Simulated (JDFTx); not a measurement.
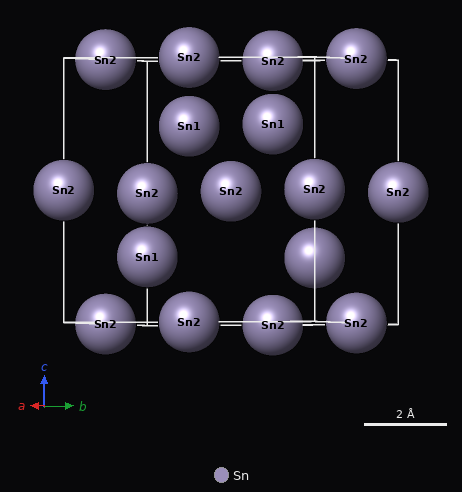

The structure as given in the input (spheres-only view of the cell 4 times as large as that of the calculation, set on its symmetry axes, seen at an oblique angle; atoms are numbered from 1 in the order of the input). An atom can appear more than once, as a periodic image.

## Band-structure run of Sn

The run: band-structure run of Sn (Fd-3m, 2 atoms in the cell). Method and program: Kohn-Sham DFT of a periodic cell, PBEsol, PseudoDojo-SR-PBEsol-0.4.1-standard, no spin polarisation (JDFTx 1.7.0 (patched build)).

The structure derives from an entry of the Crystallography Open Database.

## The input
```
lattice \
    0.0000000000     6.1101323590     6.1101323590 \
    6.1101323590     0.0000000000     6.1101323590 \
    6.1101323590     6.1101323590     0.0000000000
coords-type Lattice
ion Sn     0.7500000000     0.7500000000     0.7500000000 1
ion Sn     0.5000000000     0.5000000000     0.5000000000 1

ion-species pseudo/Sn.upf
elec-cutoff 36 288
elec-ex-corr gga-PBEsol
elec-smearing Fermi 0.0018374661
elec-n-bands 21
electronic-minimize nIterations 30 energyDiffThreshold 1e-06
davidson-band-ratio 1.3
forces-output-coords Cartesian
include path.kpoints
symmetries none
fix-electron-density run.$VAR

dump-name bands.$VAR
dump End Ecomponents EigStats BandEigs Kpoints Forces
```

## File path.kpoints
```
kpoint +0.0000000000 +0.0000000000 +0.0000000000 0.020000000000
kpoint +0.0714285714 +0.0000000000 +0.0714285714 0.020000000000
kpoint +0.1428571429 +0.0000000000 +0.1428571429 0.020000000000
kpoint +0.2142857143 +0.0000000000 +0.2142857143 0.020000000000
kpoint +0.2857142857 +0.0000000000 +0.2857142857 0.020000000000
kpoint +0.3571428571 +0.0000000000 +0.3571428571 0.020000000000
kpoint +0.4285714286 +0.0000000000 +0.4285714286 0.020000000000
kpoint +0.5000000000 +0.0000000000 +0.5000000000 0.020000000000
kpoint +0.5000000000 +0.0833333333 +0.5833333333 0.020000000000
kpoint +0.5000000000 +0.1666666667 +0.6666666667 0.020000000000
kpoint +0.5000000000 +0.2500000000 +0.7500000000 0.020000000000
kpoint +0.4375000000 +0.3125000000 +0.7500000000 0.020000000000
kpoint +0.3750000000 +0.3750000000 +0.7500000000 0.020000000000
kpoint +0.3281250000 +0.3281250000 +0.6562500000 0.020000000000
kpoint +0.2812500000 +0.2812500000 +0.5625000000 0.020000000000
kpoint +0.2343750000 +0.2343750000 +0.4687500000 0.020000000000
kpoint +0.1875000000 +0.1875000000 +0.3750000000 0.020000000000
kpoint +0.1406250000 +0.1406250000 +0.2812500000 0.020000000000
kpoint +0.0937500000 +0.0937500000 +0.1875000000 0.020000000000
kpoint +0.0468750000 +0.0468750000 +0.0937500000 0.020000000000
kpoint +0.0000000000 +0.0000000000 +0.0000000000 0.020000000000
kpoint +0.0833333333 +0.0833333333 +0.0833333333 0.020000000000
kpoint +0.1666666667 +0.1666666667 +0.1666666667 0.020000000000
kpoint +0.2500000000 +0.2500000000 +0.2500000000 0.020000000000
kpoint +0.3333333333 +0.3333333333 +0.3333333333 0.020000000000
kpoint +0.4166666667 +0.4166666667 +0.4166666667 0.020000000000
kpoint +0.5000000000 +0.5000000000 +0.5000000000 0.020000000000
kpoint +0.5250000000 +0.4500000000 +0.5250000000 0.020000000000
kpoint +0.5500000000 +0.4000000000 +0.5500000000 0.020000000000
kpoint +0.5750000000 +0.3500000000 +0.5750000000 0.020000000000
kpoint +0.6000000000 +0.3000000000 +0.6000000000 0.020000000000
kpoint +0.6250000000 +0.2500000000 +0.6250000000 0.020000000000
kpoint +0.5625000000 +0.2500000000 +0.6875000000 0.020000000000
kpoint +0.5000000000 +0.2500000000 +0.7500000000 0.020000000000
kpoint +0.5000000000 +0.2916666667 +0.7083333333 0.020000000000
kpoint +0.5000000000 +0.3333333333 +0.6666666667 0.020000000000
kpoint +0.5000000000 +0.3750000000 +0.6250000000 0.020000000000
kpoint +0.5000000000 +0.4166666667 +0.5833333333 0.020000000000
kpoint +0.5000000000 +0.4583333333 +0.5416666667 0.020000000000
kpoint +0.5000000000 +0.5000000000 +0.5000000000 0.020000000000
kpoint +0.4791666667 +0.4791666667 +0.5416666667 0.020000000000
kpoint +0.4583333333 +0.4583333333 +0.5833333333 0.020000000000
kpoint +0.4375000000 +0.4375000000 +0.6250000000 0.020000000000
kpoint +0.4166666667 +0.4166666667 +0.6666666667 0.020000000000
kpoint +0.3958333333 +0.3958333333 +0.7083333333 0.020000000000
kpoint +0.3750000000 +0.3750000000 +0.7500000000 0.020000000000
kpoint +0.6250000000 +0.2500000000 +0.6250000000 0.020000000000
kpoint +0.5833333333 +0.1666666667 +0.5833333333 0.020000000000
kpoint +0.5416666667 +0.0833333333 +0.5416666667 0.020000000000
kpoint +0.5000000000 +0.0000000000 +0.5000000000 0.020000000000
```

Run as:
```bash
jdftx -c 1 -i bands.in -o bands.out
```

## The program's output
```
*************** JDFTx 1.7.0 (patched build) ***************

Input parsed successfully to the following command list (including defaults):
[... the input with its defaults ...]

---------- Initializing the Grid ----------
R =
[            0      6.11013      6.11013  ]
[      6.11013            0      6.11013  ]
[      6.11013      6.11013            0  ]
unit cell volume = 456.228
G =
[  -0.514161   0.514161   0.514161  ]
[   0.514161  -0.514161   0.514161  ]
[   0.514161   0.514161  -0.514161  ]
Minimum fftbox size, Smin = [  68  68  68  ]
Chosen fftbox size, S = [  70  70  70  ]

---------- Initializing tighter grid for wavefunction operations ----------
R =
[            0      6.11013      6.11013  ]
[      6.11013            0      6.11013  ]
[      6.11013      6.11013            0  ]
unit cell volume = 456.228
G =
[  -0.514161   0.514161   0.514161  ]
[   0.514161  -0.514161   0.514161  ]
[   0.514161   0.514161  -0.514161  ]
Minimum fftbox size, Smin = [  48  48  48  ]
Chosen fftbox size, S = [  48  48  48  ]

---------- Exchange Correlation functional ----------
Initalized PBEsol GGA exchange.
Initalized PBEsol GGA correlation.

---------- Setting up pseudopotentials ----------
Width of ionic core gaussian charges (only for fluid interactions / plotting) set to 0

Reading pseudopotential file 'pseudo/Sn.upf':
  'Sn' pseudopotential, 'PBESOL' functional
  Generated using ONCVPSP code by D. R. Hamann
  14 valence electrons, 3 orbitals, 6 projectors, 1001 radial grid points, with lMax = 2
    4D    l: 2   occupation: 10.0   eigenvalue: -0.947846
    5S    l: 0   occupation:  2.0   eigenvalue: -0.389375
    5P    l: 1   occupation:  2.0   eigenvalue: -0.136297
  Core radius for overlap checks: 2.33 bohrs.

Initialized 1 species with 2 total atoms.

Folded 50 k-points by 1x1x1 to 50 k-points.

---------- Setting up k-points, bands, fillings ----------
No reducable k-points.
Computing the number of bands and number of electrons
Calculating initial fillings.
nElectrons:  28.000000   nBands: 21   nStates: 50

----- Setting up reduced wavefunction bases (one per k-point) -----
average nbasis = 4708.260 , ideal nbasis = 4706.842

---------- Setting up ewald sum ----------
Optimum gaussian width for ewald sums = 2.775116 bohr.
Real space sum over 1331 unit cells with max indices [  5  5  5  ]
Reciprocal space sum over 2197 terms with max indices [  6  6  6  ]

---------- Allocating electronic variables ----------
Reading n from file 'run.n' ... done
Initializing wave functions:  linear combination of atomic orbitals
Note: number of bands (21) exceeds available atomic orbitals (18)

----------- Band structure minimization -------------
Minimization will be done independently for each quantum number.

---- Minimization of quantum number:     0  [ +0.0000000 +0.0000000 +0.0000000 ]  0.040000000 ----
BandDavidson: Iter:   0  Eband: -0.023804102193831
BandDavidson: Iter:   1  Eband: -0.038156809614834  dEband: -1.435271e-02
BandDavidson: Iter:   2  Eband: -0.041223370207093  dEband: -3.066561e-03
BandDavidson: Iter:   3  Eband: -0.042212494233089  dEband: -9.891240e-04
[... 644 lines of inner loops ...]
BandDavidson: Iter:   7  Eband: -0.028423313235857  dEband: -1.635948e-06
BandDavidson: Iter:   8  Eband: -0.028423870178760  dEband: -5.569429e-07
BandDavidson: Converged (dEband<1.000000e-06)
	FillingsUpdate:  mu: +0.298474694  nElectrons: 28.000000
WARNING: these k-points are no uniform mesh, so that mu and the fillings of partly filled bands are only those of these points: take mu from the calculation that made the density or potential.

Dumping 'bands.eigStats' ...
	eMin: -0.503487 at state 13 ( [ +0.328125 +0.328125 -0.343750 ] spin 0 )
	HOMO: +0.298002 at state 19 ( [ +0.046875 +0.046875 +0.093750 ] spin 0 )
	mu  : +0.298475
	LUMO: +0.299713 at state 0 ( [ +0.000000 +0.000000 +0.000000 ] spin 0 )
	eMax: +0.698100 at state 45 ( [ +0.375000 +0.375000 -0.250000 ] spin 0 )
	HOMO-LUMO gap: +0.001710
	Optical gap  : +0.020477 at state 19 ( [ +0.046875 +0.046875 +0.093750 ] spin 0 )
Done!
```

## Summary

- outcome: converged
- space group (tolerance 0.01 Å): Fd-3m (227)
- electrons treated: 28
- Fermi energy: 8.006 eV
- gap on the band path: 0.00 eV
- hardware: 1 thread of Intel Xeon @ 2.90GHz (Ice Lake), 192 GiB of memory available, shared host
- wall time: 77 s
- peak memory: 0.17 GiB
